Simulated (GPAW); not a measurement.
Consider La2BiO2 (I4/mmm).

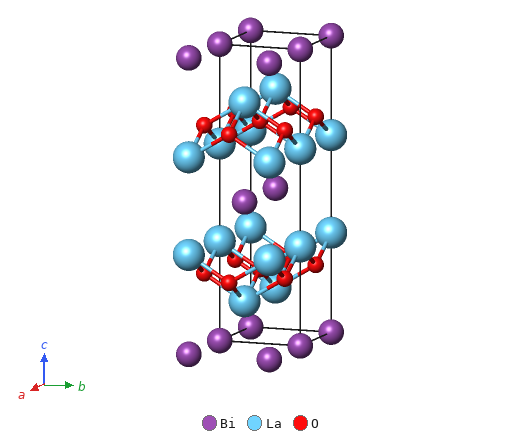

The structure (bismuth purple, lanthanum blue, oxygen red). 2×1×1 conventional cells are drawn. Some periodic images of atoms are drawn too.

```cif
data_structure
_symmetry_space_group_name_H-M 'P 1'
_symmetry_Int_Tables_number 1
_cell_length_a 7.6653
_cell_length_b 7.6653
_cell_length_c 7.6653
_cell_angle_alpha 149.177
_cell_angle_beta 149.177
_cell_angle_gamma 44.150
_cell_volume 117.90
loop_
_atom_site_label
_atom_site_type_symbol
_atom_site_fract_x
_atom_site_fract_y
_atom_site_fract_z
_atom_site_occupancy
Bi1 Bi 0.00000 0.00000 0.00000 1
La2 La 0.33533 0.33533 0.00000 1
La3 La 0.66467 0.66467 0.00000 1
O4 O 0.25000 0.75000 0.50000 1
O5 O 0.75000 0.25000 0.50000 1
```

Absorber: atom 2, with 4 O at 2.37 Å (4-fold, site symmetry 4mm). Method: GPAW, LDA, excited-electron core hole (neutral cell), 20-atom cell with 7.7 Å between holes, 3×2×2 k points, dipole transitions, Gaussian full width 3.41 eV up to 4 eV, rising linearly to 3.5 eV at 25 eV, without spin-orbit coupling.

Question: What does the La L₃ edge look like?

Main maxima up to 29 eV above the zero (height): 1.8 eV (2.71), 10.6 eV (0.71) and 17.2 eV (0.64). At an L edge the dipole rule selects empty d (and weakly s) states on the absorber, and the strong line at the onset measures the empty part of its d band. 

The La L₃ spectrum (energy from the lowest empty level; intensity scaled to a mean of 1 over the first 20 eV; polarised curves are means over the symmetry-equivalent atoms):

```
E (eV)  isotropic  ε ⊥ c  ε ∥ c
  -2.0       0.36   0.33   0.41
  -0.5       1.43   1.38   1.52
   1.0       2.56   2.58   2.53
   2.5       2.55   2.62   2.41
   4.0       1.72   1.75   1.67
   5.5       0.90   0.91   0.88
   7.0       0.48   0.48   0.48
   8.5       0.49   0.46   0.53
  10.0       0.68   0.66   0.73
  11.5       0.67   0.67   0.67
  13.0       0.54   0.54   0.54
  14.5       0.53   0.53   0.54
  16.0       0.62   0.62   0.60
  17.5       0.64   0.64   0.64
  19.0       0.60   0.60   0.61
  20.5       0.53   0.53   0.55
  22.0       0.46   0.45   0.50
  23.5       0.44   0.43   0.47
  25.0       0.47   0.46   0.47
  26.5       0.51   0.51   0.49
  28.0       0.59   0.61   0.57
  29.5       0.70   0.73   0.65
```

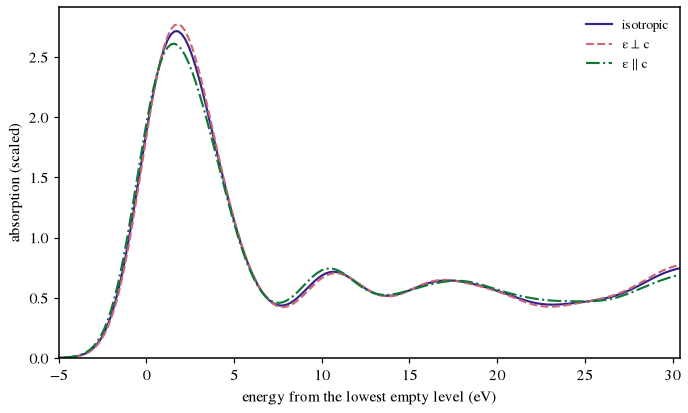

The La L₃ edge.

Only the L₃ part is meant: spin–orbit coupling of the core level isn't computed and the L₂ copy isn't added. The script folds with a Gaussian, whereas the core hole's own line is a Lorentzian, so the onset is too steep and the first peak too high. The primitive cell holds an odd number of electrons, so a spin-paired run has to come out metallic; that is right for a metal, but some such compounds are magnetic or distorted insulators. The structure is a computed Materials Project entry and may be a hypothetical form.

Run times and hardware (GPAW, LDA, La2BiO2, cutoff 500 eV), all on 4 MPI ranks of Arm Neoverse V2, shared host:

| run | atoms | k-mesh | spectrum's k-mesh | empty bands | core hole | wall time |
| --- | --- | --- | --- | --- | --- | --- |
| SCF | 5 | 7×7×7 | – | – | – | 69 s |
| core-level spectrum | 20 | 3×2×2 | 3×2×2 | 322 | XCH | 9.8 min |

[Banner, clock and machine lines of the logs are left out without a mark of their own.]

[Logs are printed without paths, hosts, clocks, repeated set-up lines and the standing remarks that a program may print on its own settings, such as how far it seeks lower states.]

[Hosts, paths, dates, database ids (printed as entryN), source tags and the programs' standing remarks are cut or masked in the printed files.]

[Lists of maxima count a maximum above −3 eV only where it reaches 4 % of the highest in the window and stands out from its surroundings by 2 % of it (1.5 % where it reaches 55 %); shoulders and weaker maxima are passed over, and of the rest the first, up to two pre-edge ones and the few strongest are named.]
